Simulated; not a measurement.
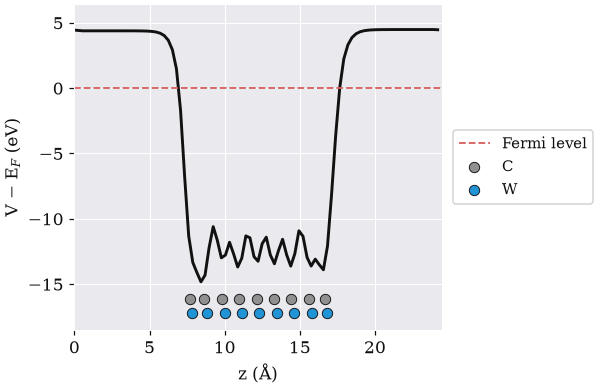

Plane-averaged electrostatic potential energy of an electron across the slab; circles at the bottom mark the heights of the atoms.

System: a (201) slab cut from WC (P-6m2), ended by WC planes, 18 atoms in the cell.

```yaml
crystal:
  lattice:
    - [2.92177, 0.00000, 0.00000]
    - [-1.46089, 6.23105, 0.00000]
    - [0.00000, 0.00000, 24.44191]
  atoms:
    - { symbol: C, position: [0.17487, 0.34968, 0.31548] }
    - { symbol: W, position: [0.78946, 0.57887, 0.31919] }
    - { symbol: C, position: [0.94747, 0.89486, 0.35322] }
    - { symbol: W, position: [0.57992, 0.15976, 0.36005] }
    - { symbol: C, position: [0.74206, 0.48414, 0.40181] }
    - { symbol: W, position: [0.37537, 0.75069, 0.41014] }
    - { symbol: C, position: [0.53339, 0.06677, 0.44752] }
    - { symbol: W, position: [0.16450, 0.32900, 0.45582] }
    - { symbol: C, position: [0.32401, 0.64800, 0.49607] }
    - { symbol: W, position: [0.95607, 0.91218, 0.50354] }
    - { symbol: C, position: [0.11637, 0.23268, 0.54281] }
    - { symbol: W, position: [0.74772, 0.49543, 0.55101] }
    - { symbol: C, position: [0.90427, 0.80857, 0.59021] }
    - { symbol: W, position: [0.53941, 0.07883, 0.59724] }
    - { symbol: C, position: [0.69921, 0.39846, 0.63986] }
    - { symbol: W, position: [0.33053, 0.66114, 0.64587] }
    - { symbol: C, position: [0.48941, 0.97894, 0.68144] }
    - { symbol: W, position: [0.10947, 0.21901, 0.68873] }
```

Computed with an electronic-structure code: DFT PBE, spin-orbit coupling, plane waves, PAW, 12×6×1 k mesh, 420 eV cutoff.

**Read off the work function of each face.**

The work function is 4.49 eV at the right face and 4.39 eV at the left.

**Do the two faces differ, and what does that say about the slab's dipole?**

The vacuum levels differ by 0.10 eV, so the slab carries a dipole along its normal.

The PBE single point with spin-orbit coupling behind this (18 atoms in its input) took 43 min of wall time on 4 threads of Arm Neoverse V1, with a peak memory of 8.3 GiB. Launch command: `dft run input.yaml --threads 4 --pin off --max-ram 9216MiB --backend cpu --events-out ev --progress --plain --runs-dir out`. The host was shared, so the time is rough. The program was a development build.
